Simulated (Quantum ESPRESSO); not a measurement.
Relaxation of cell and atoms of TiCo (part 1 of 3)

- system: TiCo (Pm-3m, 2 atoms in the cell)
- method: Kohn-Sham DFT of a periodic cell, PBEsol, DFT+U, GBRV 1.5 PBEsol, spin-polarised (Quantum ESPRESSO 7.5)

The structure derives from a Materials Project entry.

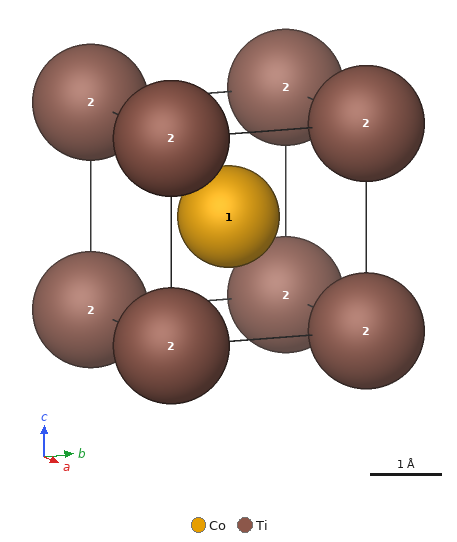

The structure (spheres-only view of the cell of the calculation, seen slightly off an axis; atoms are numbered from 1 in the order of the input). An atom can appear more than once, as a periodic image.

Input
```
&CONTROL
  calculation = 'vc-relax'
  prefix = 'pwscf'
  outdir = './tmp'
  pseudo_dir = './pseudo'
  tprnfor = .true.
  tstress = .true.
  disk_io = 'low'
  nstep = 40
  forc_conv_thr = 0.0004
  etot_conv_thr = 1d-05
/
&SYSTEM
  ibrav = 0
  A = 2.98611099
  nat = 2
  ntyp = 2
  ecutwfc = 56
  ecutrho = 448
  nbnd = 25
  occupations = 'smearing'
  smearing = 'fd'
  degauss = 0.00367493
  nspin = 2
  starting_magnetization(1) = 0.1176
  starting_magnetization(2) = 0.0833
/
&ELECTRONS
  conv_thr = 4d-10
  electron_maxstep = 120
  mixing_beta = 0.3
/
&IONS
  ion_dynamics = 'bfgs'
/
&CELL
  cell_dynamics = 'bfgs'
  press = 0
  press_conv_thr = 0.3
/
ATOMIC_SPECIES
Co    58.9332 co_pbesol_v1.2.uspp.F.UPF
Ti    47.8670 ti_pbesol_v1.4.uspp.F.UPF
CELL_PARAMETERS alat
   1.0000000000    0.0000000000    0.0000000000
   0.0000000000    1.0000000000    0.0000000000
   0.0000000000    0.0000000000    1.0000000000
ATOMIC_POSITIONS alat
Co     0.5000000000    0.5000000000    0.5000000000
Ti     0.0000000000    0.0000000000    0.0000000000
K_POINTS automatic
6 6 6 0 0 0
HUBBARD {ortho-atomic}
U Co-3d 3.0
U Ti-3d 3.0
```

Run on 2 threads of Intel Xeon (Granite Rapids), 96 GiB of memory available, shared host.

Run as:
```bash
OMP_NUM_THREADS=1 mpirun -n 2 pw.x -nk 2 -in pw.in > pw.out
```

Log
```
This program is part of the open-source Quantum ESPRESSO suite
     for quantum simulation of materials; please cite
         "P. Giannozzi et al., J. Phys.:Condens. Matter 21 395502 (2009);
         "P. Giannozzi et al., J. Phys.:Condens. Matter 29 465901 (2017);
         "P. Giannozzi et al., J. Chem. Phys. 152 154105 (2020);
          URL
     in publications or presentations arising from this work. More details at

     Message from routine setup:
     using ibrav=0 with symmetry is DISCOURAGED, use correct ibrav instead

     K-points division:     npool     =       2
     Subspace diagonalization in iterative solution of the eigenvalue problem:
     a serial algorithm will be used

     G-vector sticks info
     --------------------
     sticks:   dense  smooth     PW     G-vecs:    dense   smooth      PW
     Sum        1129     569    177                28671    10131    1839

     Using Slab Decomposition

     bravais-lattice index     =            0
     lattice parameter (alat)  =       5.6429  a.u.
     unit-cell volume          =     179.6861 (a.u.)^3
     number of atoms/cell      =            2
     number of atomic types    =            2
     number of electrons       =        29.00
     number of Kohn-Sham states=           25
     kinetic-energy cutoff     =      56.0000  Ry
     charge density cutoff     =     448.0000  Ry
     scf convergence threshold =      4.0E-10
     mixing beta               =       0.3000
     number of iterations used =            8  plain     mixing
     energy convergence thresh.=      1.0E-05
     force convergence thresh. =      4.0E-04
     press convergence thresh. =      3.0E-01
     Exchange-correlation= SLA  PW   PSX  PSC
                           (   1   4  10   8   0   0   0)
     nstep                     =           40

     Hubbard projectors: ortho-atomic
     Hubbard parameters of DFT+U (Dudarev formulation) in eV:
     U(Co-3d) =  3.0000
     U(Ti-3d) =  3.0000

     Internal variables: lda_plus_u =T, lda_plus_u_kind = 0

     Internal variables: orbital_resolved =F, hub_pot_fix =F, apply_U = F

     celldm(1)=   5.642932  celldm(2)=   0.000000  celldm(3)=   0.000000
     celldm(4)=   0.000000  celldm(5)=   0.000000  celldm(6)=   0.000000

     crystal axes: (cart. coord. in units of alat)
               a(1) = (   1.000000   0.000000   0.000000 )
               a(2) = (   0.000000   1.000000   0.000000 )
               a(3) = (   0.000000   0.000000   1.000000 )

     reciprocal axes: (cart. coord. in units 2 pi/alat)
               b(1) = (  1.000000  0.000000  0.000000 )
               b(2) = (  0.000000  1.000000  0.000000 )
               b(3) = (  0.000000  0.000000  1.000000 )

     PseudoPot. # 1 for Co read from file:
     co_pbesol_v1.2.uspp.F.UPF
     Pseudo is Ultrasoft + core correction, Zval = 17.0
     Generated by new atomic code, or converted to UPF format
     Using radial grid of  863 points,  6 beta functions with:
                l(1) =   0
                l(2) =   0
                l(3) =   1
                l(4) =   1
                l(5) =   2
                l(6) =   2
     Q(r) pseudized with  8 coefficients,  rinner =    1.200   1.200   1.200
                                                       1.200   1.200

     PseudoPot. # 2 for Ti read from file:
     ti_pbesol_v1.4.uspp.F.UPF
     Pseudo is Ultrasoft + core correction, Zval = 12.0
     Generated by new atomic code, or converted to UPF format
     Using radial grid of  851 points,  6 beta functions with:
                l(1) =   0
                l(2) =   0
                l(3) =   1
                l(4) =   1
                l(5) =   2
                l(6) =   2
     Q(r) pseudized with  6 coefficients,  rinner =    1.000   1.000   1.000
                                                       1.000   1.000

     atomic species   valence    mass     pseudopotential
     Co               17.00    58.93320     Co( 1.00)
     Ti               12.00    47.86700     Ti( 1.00)

     Starting magnetic structure
     atomic species   magnetization
     Co              0.118
     Ti              0.083

     48 Sym. Ops., with inversion, found

   Cartesian axes

     site n.     atom                  positions (alat units)
         1        Co     tau(   1) = (   0.5000000   0.5000000   0.5000000  )
         2        Ti     tau(   2) = (   0.0000000   0.0000000   0.0000000  )

     number of k points=    20  Fermi-Dirac smearing, width (Ry)=  0.0037
                       cart. coord. in units 2pi/alat
        k(    1) = (   0.0000000   0.0000000   0.0000000), wk =   0.0046296
        k(    2) = (   0.0000000   0.0000000   0.1666667), wk =   0.0277778
        k(    3) = (   0.0000000   0.0000000   0.3333333), wk =   0.0277778
        k(    4) = (   0.0000000   0.0000000  -0.5000000), wk =   0.0138889
        k(    5) = (   0.0000000   0.1666667   0.1666667), wk =   0.0555556
        k(    6) = (   0.0000000   0.1666667   0.3333333), wk =   0.1111111
        k(    7) = (   0.0000000   0.1666667  -0.5000000), wk =   0.0555556
        k(    8) = (   0.0000000   0.3333333   0.3333333), wk =   0.0555556
        k(    9) = (   0.0000000   0.3333333  -0.5000000), wk =   0.0555556
        k(   10) = (   0.0000000  -0.5000000  -0.5000000), wk =   0.0138889
        k(   11) = (   0.1666667   0.1666667   0.1666667), wk =   0.0370370
        k(   12) = (   0.1666667   0.1666667   0.3333333), wk =   0.1111111
        k(   13) = (   0.1666667   0.1666667  -0.5000000), wk =   0.0555556
        k(   14) = (   0.1666667   0.3333333   0.3333333), wk =   0.1111111
        k(   15) = (   0.1666667   0.3333333  -0.5000000), wk =   0.1111111
        k(   16) = (   0.1666667  -0.5000000  -0.5000000), wk =   0.0277778
        k(   17) = (   0.3333333   0.3333333   0.3333333), wk =   0.0370370
        k(   18) = (   0.3333333   0.3333333  -0.5000000), wk =   0.0555556
        k(   19) = (   0.3333333  -0.5000000  -0.5000000), wk =   0.0277778
        k(   20) = (  -0.5000000  -0.5000000  -0.5000000), wk =   0.0046296

     Dense  grid:    28671 G-vectors     FFT dimensions: (  40,  40,  40)

     Smooth grid:    10131 G-vectors     FFT dimensions: (  27,  27,  27)

     Check: negative core charge=   -0.000021
     Generating pointlists ...
     new r_m :   0.3572 (alat units)  2.0159 (a.u.) for type    1
     new r_m :   0.3572 (alat units)  2.0159 (a.u.) for type    2

     Initial potential from superposition of free atoms

     starting charge      27.0000, renormalised to      29.0000

     negative rho (up, down):  5.517E-04 4.676E-04

     STARTING HUBBARD OCCUPATIONS:

     =================== HUBBARD OCCUPATIONS ===================
     ------------------------ ATOM    1 ------------------------
     Tr[ns(  1)] (up, down, total) =   5.00000  2.00000  7.00000
     Atomic magnetic moment for atom   1 =   3.00000
     SPIN  1
     eigenvalues:
       1.000  1.000  1.000  1.000  1.000
     eigenvectors (columns):
       1.000  0.000  0.000  0.000  0.000
       0.000  1.000  0.000  0.000  0.000
       0.000  0.000  1.000  0.000  0.000
       0.000  0.000  0.000  1.000  0.000
       0.000  0.000  0.000  0.000  1.000
     occupation matrix ns (before diag.):
       1.000  0.000  0.000  0.000  0.000
       0.000  1.000  0.000  0.000  0.000
       0.000  0.000  1.000  0.000  0.000
       0.000  0.000  0.000  1.000  0.000
       0.000  0.000  0.000  0.000  1.000
     SPIN  2
     eigenvalues:
       0.400  0.400  0.400  0.400  0.400
     eigenvectors (columns):
       1.000  0.000  0.000  0.000  0.000
       0.000  1.000  0.000  0.000  0.000
       0.000  0.000  1.000  0.000  0.000
       0.000  0.000  0.000  1.000  0.000
       0.000  0.000  0.000  0.000  1.000
     occupation matrix ns (before diag.):
       0.400  0.000  0.000  0.000  0.000
       0.000  0.400  0.000  0.000  0.000
       0.000  0.000  0.400  0.000  0.000
       0.000  0.000  0.000  0.400  0.000
       0.000  0.000  0.000  0.000  0.400
     ------------------------ ATOM    2 ------------------------
     Tr[ns(  2)] (up, down, total) =   1.00000  0.00000  1.00000
     Atomic magnetic moment for atom   2 =   1.00000
     SPIN  1
     eigenvalues:
       0.200  0.200  0.200  0.200  0.200
     eigenvectors (columns):
       1.000  0.000  0.000  0.000  0.000
       0.000  1.000  0.000  0.000  0.000
       0.000  0.000  1.000  0.000  0.000
       0.000  0.000  0.000  1.000  0.000
       0.000  0.000  0.000  0.000  1.000
     occupation matrix ns (before diag.):
       0.200  0.000  0.000  0.000  0.000
       0.000  0.200  0.000  0.000  0.000
       0.000  0.000  0.200  0.000  0.000
       0.000  0.000  0.000  0.200  0.000
       0.000  0.000  0.000  0.000  0.200
     SPIN  2
     eigenvalues:
       0.000  0.000  0.000  0.000  0.000
     eigenvectors (columns):
       1.000  0.000  0.000  0.000  0.000
       0.000  1.000  0.000  0.000  0.000
       0.000  0.000  1.000  0.000  0.000
       0.000  0.000  0.000  1.000  0.000
       0.000  0.000  0.000  0.000  1.000
     occupation matrix ns (before diag.):
       0.000  0.000  0.000  0.000  0.000
       0.000  0.000  0.000  0.000  0.000
       0.000  0.000  0.000  0.000  0.000
       0.000  0.000  0.000  0.000  0.000
       0.000  0.000  0.000  0.000  0.000

     Number of occupied Hubbard levels =    8.0000

     Atomic wfc used for Hubbard projectors are orthogonalized

     Starting wfcs are   23 randomized atomic wfcs +    2 random wfcs

     Self-consistent Calculation

     iteration #  1     ecut=    56.00 Ry     beta= 0.30
     Davidson diagonalization with overlap
     ethr =  1.00E-02,  avg # of iterations =  4.5

     =================== HUBBARD OCCUPATIONS ===================
     ------------------------ ATOM    1 ------------------------
     Tr[ns(  1)] (up, down, total) =   0.84490  0.46892  1.31382
     Atomic magnetic moment for atom   1 =   0.37598
     SPIN  1
     eigenvalues:
       0.149  0.149  0.182  0.182  0.182
     eigenvectors (columns):
      -0.161 -0.987 -0.000  0.000  0.000
      -0.000 -0.000  0.294  0.660 -0.692
      -0.000  0.000  0.377  0.585  0.718
       0.987 -0.161  0.000 -0.000 -0.000
       0.000  0.000 -0.879  0.471  0.077
     occupation matrix ns (before diag.):
       0.149 -0.000  0.000  0.000  0.000
      -0.000  0.182 -0.000  0.000  0.000
       0.000 -0.000  0.182  0.000  0.000
       0.000  0.000  0.000  0.149 -0.000
       0.000  0.000  0.000 -0.000  0.182
     SPIN  2
     eigenvalues:
       0.065  0.065  0.113  0.113  0.113
     eigenvectors (columns):
      -0.385  0.923 -0.000 -0.000  0.000
      -0.000  0.000  0.321 -0.820 -0.474
      -0.000 -0.000  0.380 -0.346  0.857
       0.923  0.385  0.000 -0.000 -0.000
       0.000 -0.000 -0.868 -0.455  0.201
     occupation matrix ns (before diag.):
       0.065 -0.000  0.000  0.000  0.000
      -0.000  0.113 -0.000  0.000  0.000
       0.000 -0.000  0.113  0.000  0.000
       0.000  0.000  0.000  0.065 -0.000
       0.000  0.000  0.000 -0.000  0.113
     ------------------------ ATOM    2 ------------------------
     Tr[ns(  2)] (up, down, total) =   3.66817  3.09523  6.76340
     Atomic magnetic moment for atom   2 =   0.57293
     SPIN  1
     eigenvalues:
       0.730  0.730  0.730  0.739  0.739
     eigenvectors (columns):
      -0.000 -0.000 -0.000  0.325 -0.946
      -0.321  0.736 -0.596 -0.000  0.000
      -0.405  0.463  0.789 -0.000 -0.000
       0.000  0.000  0.000 -0.946 -0.325
       0.856  0.495  0.149  0.000 -0.000
     occupation matrix ns (before diag.):
       0.739 -0.000  0.000  0.000  0.000
      -0.000  0.730 -0.000  0.000  0.000
       0.000 -0.000  0.730  0.000  0.000
       0.000  0.000  0.000  0.739 -0.000
       0.000  0.000  0.000 -0.000  0.730
     SPIN  2
     eigenvalues:
       0.458  0.458  0.727  0.727  0.727
     eigenvectors (columns):
       0.211  0.978 -0.000  0.000  0.000
       0.000  0.000  0.314  0.656 -0.686
       0.000 -0.000  0.417  0.554  0.720
      -0.978  0.211  0.000 -0.000 -0.000
      -0.000 -0.000 -0.853  0.513  0.100
     occupation matrix ns (before diag.):
       0.458 -0.000  0.000  0.000  0.000
      -0.000  0.727 -0.000  0.000  0.000
       0.000 -0.000  0.727  0.000  0.000
       0.000  0.000  0.000  0.458 -0.000
       0.000  0.000  0.000 -0.000  0.727

     Number of occupied Hubbard levels =    8.0772

     negative rho (up, down):  1.512E-04 1.756E-04

     total energy              =    -404.58113711 Ry
     estimated scf accuracy    <      37.62700721 Ry

     total magnetization       =     0.97 Bohr mag/cell
     absolute magnetization    =     1.00 Bohr mag/cell

     iteration #  2     ecut=    56.00 Ry     beta= 0.30
     Davidson diagonalization with overlap
     ethr =  1.00E-02,  avg # of iterations =  3.0

     negative rho (up, down):  1.936E-04 2.132E-04

     total energy              =    -416.90115083 Ry
     estimated scf accuracy    <      25.13155939 Ry

     total magnetization       =     0.17 Bohr mag/cell
     absolute magnetization    =     0.19 Bohr mag/cell

     iteration #  3     ecut=    56.00 Ry     beta= 0.30
     Davidson diagonalization with overlap
     ethr =  1.00E-02,  avg # of iterations =  2.0

     negative rho (up, down):  2.043E-04 2.229E-04

     total energy              =    -417.47742173 Ry
     estimated scf accuracy    <       7.60132503 Ry

     total magnetization       =     0.18 Bohr mag/cell
     absolute magnetization    =     0.19 Bohr mag/cell

     iteration #  4     ecut=    56.00 Ry     beta= 0.30
     Davidson diagonalization with overlap
     ethr =  1.00E-02,  avg # of iterations =  1.0

     negative rho (up, down):  6.657E-04 7.758E-04

     total energy              =    -417.97821134 Ry
     estimated scf accuracy    <       5.41575530 Ry

     total magnetization       =     0.17 Bohr mag/cell
     absolute magnetization    =     0.21 Bohr mag/cell

     iteration #  5     ecut=    56.00 Ry     beta= 0.30
     Davidson diagonalization with overlap
     ethr =  1.00E-02,  avg # of iterations =  2.1

     negative rho (up, down):  8.755E-04 9.517E-04

     total energy              =    -416.23498401 Ry
     estimated scf accuracy    <       9.55815628 Ry

     total magnetization       =     0.12 Bohr mag/cell
     absolute magnetization    =     0.15 Bohr mag/cell

     iteration #  6     ecut=    56.00 Ry     beta= 0.30
     Davidson diagonalization with overlap
     ethr =  1.00E-02,  avg # of iterations =  1.4

     negative rho (up, down):  1.450E-03 1.495E-03

     total energy              =    -421.79970990 Ry
     estimated scf accuracy    <      28.97945468 Ry

     total magnetization       =     1.00 Bohr mag/cell
     absolute magnetization    =     1.01 Bohr mag/cell

     iteration #  7     ecut=    56.00 Ry     beta= 0.30
     Davidson diagonalization with overlap
     ethr =  1.00E-02,  avg # of iterations =  1.4

     negative rho (up, down):  1.322E-03 1.421E-03

     total energy              =    -421.93796786 Ry
     estimated scf accuracy    <      67.46412594 Ry

     total magnetization       =    -0.02 Bohr mag/cell
     absolute magnetization    =     0.07 Bohr mag/cell

     iteration #  8     ecut=    56.00 Ry     beta= 0.30
     Davidson diagonalization with overlap
     ethr =  1.00E-02,  avg # of iterations =  1.0

     negative rho (up, down):  9.440E-04 1.165E-03

     total energy              =    -417.00520921 Ry
     estimated scf accuracy    <      63.32566338 Ry

     total magnetization       =     0.00 Bohr mag/cell
     absolute magnetization    =     0.07 Bohr mag/cell

     iteration #  9     ecut=    56.00 Ry     beta= 0.30
     Davidson diagonalization with overlap
     ethr =  1.00E-02,  avg # of iterations =  1.1

     negative rho (up, down):  9.234E-04 1.149E-03

     total energy              =    -417.48333266 Ry
     estimated scf accuracy    <      15.99442880 Ry

     total magnetization       =     1.17 Bohr mag/cell
     absolute magnetization    =     1.36 Bohr mag/cell

     iteration # 10     ecut=    56.00 Ry     beta= 0.30
     Davidson diagonalization with overlap
     ethr =  1.00E-02,  avg # of iterations =  1.0

     negative rho (up, down):  9.368E-04 1.167E-03

     total energy              =    -417.36204053 Ry
     estimated scf accuracy    <       9.98521582 Ry

     total magnetization       =     1.06 Bohr mag/cell
     absolute magnetization    =     1.31 Bohr mag/cell

[... 128 further cycles ...]
     iteration # 52     ecut=    56.00 Ry     beta= 0.30
     Davidson diagonalization with overlap
     ethr =  2.04E-09,  avg # of iterations =  1.1

     negative rho (up, down):  2.934E-04 2.932E-04

     total energy              =    -417.10648389 Ry
     estimated scf accuracy    <       0.00000004 Ry

     total magnetization       =     0.00 Bohr mag/cell
     absolute magnetization    =     0.00 Bohr mag/cell

     iteration # 53     ecut=    56.00 Ry     beta= 0.30
     Davidson diagonalization with overlap
     ethr =  1.41E-10,  avg # of iterations =  1.0

     negative rho (up, down):  2.935E-04 2.933E-04

     total energy              =    -417.10648388 Ry
     estimated scf accuracy    <       0.00000005 Ry

     total magnetization       =     0.00 Bohr mag/cell
     absolute magnetization    =     0.00 Bohr mag/cell

     iteration # 54     ecut=    56.00 Ry     beta= 0.30
     Davidson diagonalization with overlap
     ethr =  1.41E-10,  avg # of iterations =  1.3

     negative rho (up, down):  2.933E-04 2.932E-04

     total energy              =    -417.10648386 Ry
     estimated scf accuracy    <       0.00000005 Ry

     total magnetization       =     0.00 Bohr mag/cell
     absolute magnetization    =     0.00 Bohr mag/cell

     iteration # 55     ecut=    56.00 Ry     beta= 0.30
     Davidson diagonalization with overlap
     ethr =  1.41E-10,  avg # of iterations =  1.2

     negative rho (up, down):  2.932E-04 2.930E-04

     total energy              =    -417.10648387 Ry
     estimated scf accuracy    <       0.00000001 Ry

     total magnetization       =     0.00 Bohr mag/cell
     absolute magnetization    =     0.00 Bohr mag/cell

     iteration # 56     ecut=    56.00 Ry     beta= 0.30
     Davidson diagonalization with overlap
     ethr =  4.55E-11,  avg # of iterations =  1.0

     negative rho (up, down):  2.932E-04 2.931E-04

     total energy              =    -417.10648387 Ry
     estimated scf accuracy    <          7.9E-09 Ry

     total magnetization       =     0.00 Bohr mag/cell
     absolute magnetization    =     0.00 Bohr mag/cell

     iteration # 57     ecut=    56.00 Ry     beta= 0.30
     Davidson diagonalization with overlap
     ethr =  2.71E-11,  avg # of iterations =  1.0

     negative rho (up, down):  2.932E-04 2.931E-04
```

The PBEsol+U cell relaxation behind this (2 atoms in its input) took 1.7 min of wall time on 2 MPI ranks of Intel Xeon 6975P-C (Granite Rapids). The machine was shared with other jobs.
